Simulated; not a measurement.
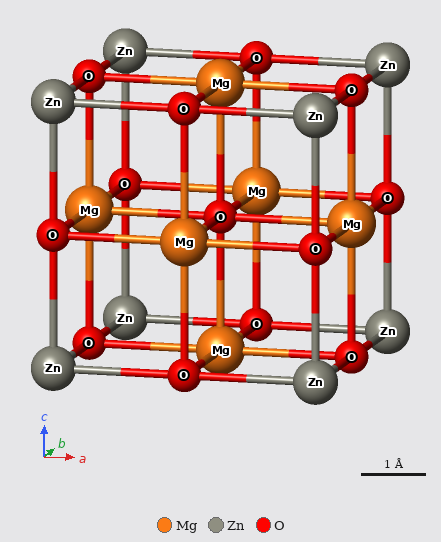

**Figure 1.** The input geometry (ball-and-stick view of the cell of the calculation, seen slightly off an axis). An atom can appear more than once, as a periodic image. Near neighbours in the periodic cell (some may lie outside the picture): Mg has 6 O at 2.14 Å; Zn has 6 O at 2.14 Å; O has 4 Mg at 2.14 Å and 2 Zn at 2.14 Å; O has 6 Mg at 2.14 Å.

## Run report: Mg3ZnO4, single-point calculation

System: Mg3ZnO4 (Pm-3m, 8 atoms in the cell).
Method: DFT, PBE, plane waves, PAW, no spin polarisation.

The structure derives from a Materials Project entry. The geometry comes from this level: PBE. It belongs to a series of runs on one base structure; here: own cell.

## The program's output
```
scf.n_extra_bands = 6 over 33 filled bands (N_el = 66.0): the run solves 39 bands
Engine: dft, aarch64-unknown-linux-gnu
Pseudopotentials: kind: paw
Pseudopotential: Mg, paw, valence charge 10, recommended cutoff 420 eV (normal), Mg.paw
Pseudopotential: Zn, paw, valence charge 12, recommended cutoff 420 eV (normal), Zn.paw
Pseudopotential: O, paw, valence charge 6, recommended cutoff 420 eV (normal), O.paw
Functional definition: PBE
  parameter kappa = 0.804
  parameter beta = 0.06672455060314922
  exchange = pbe_x(kappa = kappa, mu = beta*pi^2/3)
  correlation = pbe_c(beta = beta)
Crystal: 8 atoms, lattice volume = 78.156 Å³
Basis set: ecut = 420 eV, 1551 PW (Γ), exchange–correlation on 60×60×60 points (8 copies of the dense FFT grid, shifted against one another)
Bands: 39, of which v1, the nominal top of the filled ones, is band 33 counted from 1 (32 counted from 0)
Symmetry: 48 space group operations
Space group: Pm-3m (ITA 221), of the structure as read, at distance tolerance 4.3e-5 Å
k-points: 20 of 216
Non-local potential: Mg, projectors of the file, l = 0: 3, l = 1: 2, l = 2: 1
Non-local potential: Zn, projectors of the file, l = 0: 2, l = 1: 2, l = 2: 3, l = 3: 1
Non-local potential: O, projectors of the file, l = 0: 2, l = 1: 2, l = 2: 1
PAW form: soft (Blöchl's): semilocal exchange-correlation on the pseudo side does not see the compensation charge
PAW one-centre angular grid: Mg, 110 points (default); XC on 64 Gauss nodes
PAW one-centre angular grid: Zn, 590 points (default); XC on 64 Gauss nodes
PAW one-centre angular grid: O, 110 points (default); XC on 64 Gauss nodes
Initial density: superposition of atomic densities (neutral atoms: chi_scale 0, normalization atom), corrected by the library's trained network
Initial wavefunctions: pseudopotential atomic-orbital guess
Functional: x = pbe(κ = 0.804, μ = 0.2195149727645171), c = pbe(β = 0.06672455060314922)
SCF iter   1: F=—  HF=-11368.997254 eV  |F-HF|=—  |Δ(HF+E_count)|=         —  Δρ=1.28e-3  dr2=6.54e-4  ethr=1.77e-3  ⟨swp⟩=4.8  Hψ=2853  notcnv=0  defer=70
preconditioner: auto → Resta (q_TF=auto, 2.652 Å⁻¹)  ε∞=4.7  [insulator: Δε(μ)=2.137 eV  Ē_g=14.216 eV  n_scr=26 (ndim 8)  ℏωp=27.2 eV  f_vac=0.000  ε∞_Penn≈4.7]
SCF iter   2: F=—  HF=-11368.997041 eV  |F-HF|=—  |Δ(HF+E_count)|=   2.13e-4  Δρ=4.06e-4  dr2=9.29e-5  ethr=9.91e-7  ⟨swp⟩=2.1  Hψ=1630  notcnv=0  defer=75
SCF iter   3: F=—  HF=-11368.997165 eV  |F-HF|=—  |Δ(HF+E_count)|=   1.24e-4  Δρ=3.35e-4  dr2=5.75e-5  ethr=1.41e-7  ⟨swp⟩=2.0  Hψ=1069  notcnv=0  defer=72
SCF iter   4: F=—  HF=-11368.995772 eV  |F-HF|=—  |Δ(HF+E_count)|=   1.39e-3  Δρ=7.69e-5  dr2=4.50e-6  ethr=8.71e-8  ⟨swp⟩=2.0  Hψ=1367  notcnv=0  defer=80
SCF iter   5: F=—  HF=-11368.995773 eV  |F-HF|=—  |Δ(HF+E_count)|=   3.98e-7  Δρ=3.80e-5  dr2=1.12e-6  ethr=6.82e-9  ⟨swp⟩=2.0  Hψ=1107  notcnv=0  defer=80
SCF iter   6: F=—  HF=-11368.995773 eV  |F-HF|=—  |Δ(HF+E_count)|=   3.74e-7  Δρ=1.32e-5  dr2=2.05e-7  ethr=1.69e-9  ⟨swp⟩=2.0  Hψ=1096  notcnv=0  defer=80
SCF iter   7: F=-11368.995773 eV  HF=-11368.995773 eV  |F-HF|=5.75e-10  |Δ(HF+E_count)|=   6.09e-8  Δρ=3.59e-6  dr2=8.36e-9  ethr=1.52e-10  ⟨swp⟩=9.6  Hψ=3680  notcnv=0
SCF 1 converged in 7 iterations: F = -11368.995773 eV  dr2 = 8.36e-9
  greatest PAW one-centre occupation: 1.000 electrons in one spin orbital (limit 2), on the Mg atom at site 2 (counted from 0), in its partial waves of l = 0
```

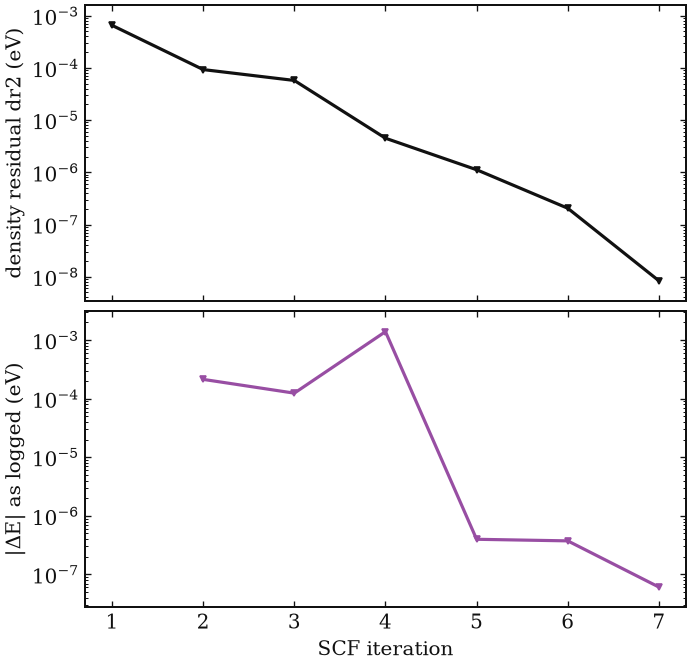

**Figure 2.** Convergence of the self-consistent field: density residual dr2 and size of the energy change against the SCF iteration. The residual falls at every step.

```
SCF converged after 7 iterations
Free energy (F): -11368.995773 eV
Harris-Foulkes:  -11368.995773 eV  (|F-HF|=5.75e-10)
Internal energy: -11368.995773 eV  (E = F + TS)
E sigma→0 (E₀):  -11368.995773 eV
Fermi energy:    8.934183 eV
--- Per-component energies (eV) ---
  E_band       = -826.688194
  E_kinetic    = 1070.583430
  E_local      = -6618.872132  (includes V_loc(G=0)·N_el)
  E_nonlocal   = 1097.495394
  E_hartree    = 2402.273117
  E_xc         = -524.920190
  E_vxc        = -548.558031  (∫ρ·V_xc dr)
  E_paw        = -3342.651835  (= ΣΔE_a)
  E_vpaw       = -631.893728  (= ΣTr[D̂ρ^β])
  E_aug_tail   = 0.009268  (compensation charges beyond the density's cutoff)
  E_ewald      = -5452.912825
  E_smearing   = -0.000000  (= −TS)
  E_closure    = 0.000000  (closes the sum)
  Σ components = -11368.995773   (vs F -11368.995773, Δ=0.00e0)
--- Forces (eV/Å), atoms counted from 1 ---
  atom   1  Mg     0.00000000    -0.00000000    -0.00000000
  atom   2  Mg     0.00000000    -0.00000000    -0.00000000
  atom   3  Mg     0.00000000    -0.00000000     0.00000000
  atom   4  Zn    -0.00000000     0.00000000    -0.00000000
  atom   5  O      0.00000000    -0.00000000    -0.00000000
  atom   6  O      0.00000000    -0.00000000     0.00000000
  atom   7  O      0.00000000     0.00000000    -0.00000000
  atom   8  O      0.00000000    -0.00000000     0.00000000
  max |Σ_I F_I| component: 9.78e-29 eV/Å
--- Stress (GPa, compression-positive) ---
       -0.021062      -0.000000      -0.000000
       -0.000000      -0.021062       0.000000
        0.000000       0.000000      -0.021062
  P = ⅓ Tr σ = -0.0211 GPa (-0.211 kbar)
--- Band table (eV; the first three rows and the last of 20) ---
  k-point 0: bands = ["-64.4821", "-64.4753", "-64.4753", "-31.2610", "-31.2610", "-31.2610", "-31.2347", "-31.2347", "-31.2347", "-31.2178", "-31.2178", "-31.2178", "-9.2143", "-7.8178", "-7.8178", "-7.6813", "3.8964", "3.8964", "3.8964", "4.1045", "4.1045", "4.1045", "4.5074", "4.5074", "6.4849", "6.4849", "6.4849", "6.6370", "6.6370", "6.6370", "7.8862", "7.8862", "7.8862", "11.0723", "14.8143", "17.5395", "17.5395", "17.7608", "17.7608"]
  k-point 1: bands = ["-64.4817", "-64.4757", "-64.4753", "-31.2594", "-31.2594", "-31.2586", "-31.2352", "-31.2352", "-31.2351", "-31.2211", "-31.2190", "-31.2190", "-9.1190", "-7.8870", "-7.8042", "-7.6861", "3.6358", "3.8326", "3.8326", "4.1057", "4.2570", "4.2570", "4.5077", "4.6494", "6.3438", "6.3438", "6.5335", "6.5363", "6.6821", "6.6821", "7.3713", "7.8011", "7.8011", "11.8016", "15.1958", "17.6007", "17.9386", "17.9551", "18.0292"]
  k-point 2: bands = ["-64.4807", "-64.4767", "-64.4753", "-31.2555", "-31.2555", "-31.2516", "-31.2366", "-31.2366", "-31.2359", "-31.2298", "-31.2214", "-31.2214", "-8.8589", "-8.1301", "-7.7769", "-7.6610", "3.2382", "3.7614", "3.7614", "4.1082", "4.5082", "4.5832", "4.5832", "4.9650", "5.9154", "5.9154", "6.3337", "6.3947", "6.6828", "6.8940", "6.8940", "7.5842", "7.5842", "13.2650", "15.8010", "17.6471", "18.5133", "18.6258", "18.6258"]
  k-point 19: bands = ["-64.4775", "-64.4775", "-64.4775", "-31.2818", "-31.2607", "-31.2607", "-31.2607", "-31.2180", "-31.2180", "-31.2180", "-31.2179", "-31.2179", "-8.0006", "-8.0006", "-8.0006", "-7.8319", "2.3800", "2.8657", "2.8657", "2.8657", "3.2170", "3.2170", "4.9109", "4.9109", "4.9109", "7.3075", "7.3075", "7.3075", "7.5266", "7.5266", "7.5266", "8.9336", "8.9336", "15.1191", "15.1191", "15.1191", "15.6516", "18.0765", "20.2039"]
```

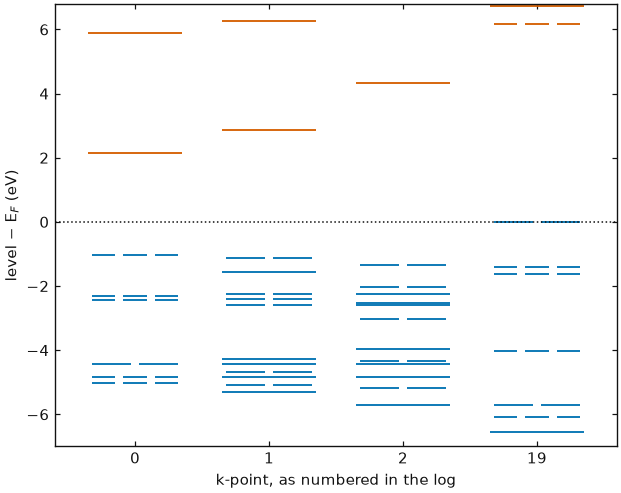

**Figure 3.** Kohn–Sham levels near the Fermi level (dotted) at the few k-points that the log prints; levels within 0.02 eV of each other stand side by side. Among these points the highest filled and lowest empty levels are 2.14 eV apart, which is the gap on the mesh.

The run was set up as follows.

## The input
```yaml
crystal:
  lattice:
    - [4.2755113943, 0.0, 0.0]
    - [0.0, 4.2755113943, 0.0]
    - [0.0, 0.0, 4.2755113943]
  atoms:
    - { symbol: Mg, position: [0.0, 0.5, 0.5] }
    - { symbol: Mg, position: [0.5, 0.0, 0.5] }
    - { symbol: Mg, position: [0.5, 0.5, 0.0] }
    - { symbol: Zn, position: [0.0, 0.0, 0.0] }
    - { symbol: O, position: [0.5, 0.0, 0.0] }
    - { symbol: O, position: [0.5, 0.5, 0.5] }
    - { symbol: O, position: [0.0, 0.0, 0.5] }
    - { symbol: O, position: [0.0, 0.5, 0.0] }
kpoints:
  mp_grid: { grid: [6, 6, 6] }
hamiltonian:
  xc: pbe
scf:
  occupations: { method: fixed }
  n_extra_bands: 6
output:
  forces: true
  stress: true
  eigenvalues: true
```

Command:
```bash
dft run input.yaml --threads 2 --pin off --max-ram 3686MiB --backend cpu --events-out ev --progress --plain --runs-dir out
```

## Results in brief

- outcome: converged
- space group (tolerance 0.01 Å): Pm-3m (221)
- electrons treated: 66
- free energy: −11368.9958 eV
- Fermi energy: 8.934 eV
- gap on the k-point mesh: 2.14 eV
- pressure: −0.02 GPa
- largest force (length of the vector): under 0.001 eV/Å
- hardware: 2 threads of Arm Neoverse V2, 24 GiB of memory available, shared host
- wall time: 1.8 s (CPU time 3.5 s)
- peak memory: 0.35 GiB
